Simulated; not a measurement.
# Run report: C2H5OSi (charge +1), single-point calculation

System: C2H5OSi, charge +1.
Method: RKS wB97M-V/def2-TZVPP.

The geometry comes from this level: PBE0-D4/def2-TZVP.

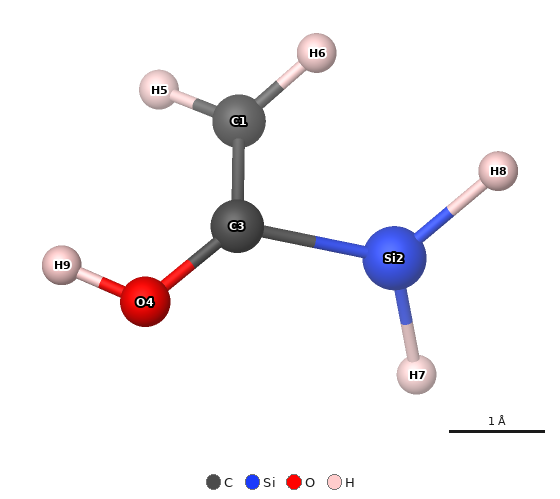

**Figure 1.** The input geometry (ball-and-stick view, seen at a tilt; atoms are numbered from 1 in the order of the input). Bond lengths as drawn: C–C 1.37 Å, C–H 1.09 Å, C–O 1.29 Å, C–Si 1.80 Å, H–O 0.97 Å and H–Si 1.47 Å.

**Results in brief**

| quantity | value |
| --- | --- |
| outcome | converged |
| total energy | −12070.3581 eV |
| SCF solution under orbital rotations | stable |
| hardware | 2 threads of Arm Neoverse V1, 23 GiB of memory available, shared host |
| wall time | 9 s (CPU time 18 s) |
| peak memory | 0.42 GiB |

**The input**
```yaml
crystal:
  periodic: [false, false, false]
  atoms:
    - {symbol: C, position_ang: [0.139548, 0.978202, 0.104699]}
    - {symbol: Si, position_ang: [0.925129, -1.007091, -0.382935]}
    - {symbol: C, position_ang: [-0.479417, -0.209798, 0.410309]}
    - {symbol: O, position_ang: [-1.734282, -0.524596, 0.440899]}
    - {symbol: H, position_ang: [-0.375482, 1.861136, -0.269637]}
    - {symbol: H, position_ang: [1.167809, 1.143563, 0.431581]}
    - {symbol: H, position_ang: [0.699327, -1.803742, -1.600055]}
    - {symbol: H, position_ang: [2.249442, -0.903560, 0.239830]}
    - {symbol: H, position_ang: [-2.321946, 0.247892, 0.497564]}
basis:
  gaussian: {orbitals: def2-TZVPP}
total_charge: 1
hamiltonian: {xc: {name: wB97M-V}}
```

Launched with:
```bash
dft run in.yaml --threads 2 --pin off --events-out ev --progress --plain --max-ram 4352MiB
```

**Output**
```
Functional definition: wB97M-V
  name "wB97M-V"
  cite "Mardirossian & Head-Gordon, J. Chem. Phys. 144, 214110 (2016) doi:10.1063/1.4952647"
  cite "Becke, J. Chem. Phys. 107, 8554 (1997) doi:10.1063/1.475007"
  cite "Vydrov & Van Voorhis, J. Chem. Phys. 133, 244103 (2010) doi:10.1063/1.3521275"
  # Of w^i u^j: cxij and so on, Table III.
  parameter omega = 0.3/bohr
  parameter cx = 0.15
  parameter cx01 = 1.007
  parameter cx10 = 0.259
  parameter css00 = 0.443
  parameter css04 = -1.437
  parameter css10 = -4.535
  parameter css20 = -3.390
  parameter css43 = 4.278
  parameter cos00 = 1.000
  parameter cos10 = 1.358
  parameter cos20 = 2.924
  parameter cos21 = -8.812
  parameter cos60 = -1.390
  parameter cos61 = 9.142
  parameter b = 6.0
  parameter c = 0.01
  gx(w, u) = 1 - cx + cx01*u + cx10*w
  gss(w, u) = css00 + css04*u^4 + css10*w + css20*w^2 + css43*w^4*u^3
  gos(w, u) = cos00 + cos10*w + (cos20 + cos21*u)*w^2 + (cos60 + cos61*u)*w^6
  exchange = spin_sum(e_x_unif_sr(omega)*gx(b97_w, b97_u_x)) + cx*exact_x_sr(omega) + exact_x_lr(omega)
  correlation = spin_sum(e_c_pw_mod_same_spin*gss(b97_w, b97_u_same))
      + integral(e_c_pw_mod_opposite_spin*gos(b97_w_opposite, b97_u_opposite)) + vv10(b, c)
1097 factors; their error is unknown
262 factors; integrals over basis functions are off by at most 1.2e-5 eV
mean field evaluation 1: about -12060.8614 eV, gradient 6.9e1 eV
mean field evaluation 2: about -12061.0875 eV, gradient 7.0e1 eV
mean field evaluation 4: about -12070.3190 eV, gradient 4.1e0 eV
mean field evaluation 8: about -12070.3594 eV, gradient 3.5e-2 eV
mean field evaluation 16: about -12070.3580 eV, gradient 1.0e-4 eV
mean field -12070.35801863 eV, -443.5774756022 hartree, gradient 3.3e-5 eV, S^2 0.000000; 0 other end points of the search recorded, 0 dependent functions left out
reference -12070.35806541 eV, -443.5774773212 hartree; 19, 19 occupied and 186, 186 virtual orbitals, 1097 factors
Total energy: -12070.35806541 eV, -443.5774773212 hartree
```
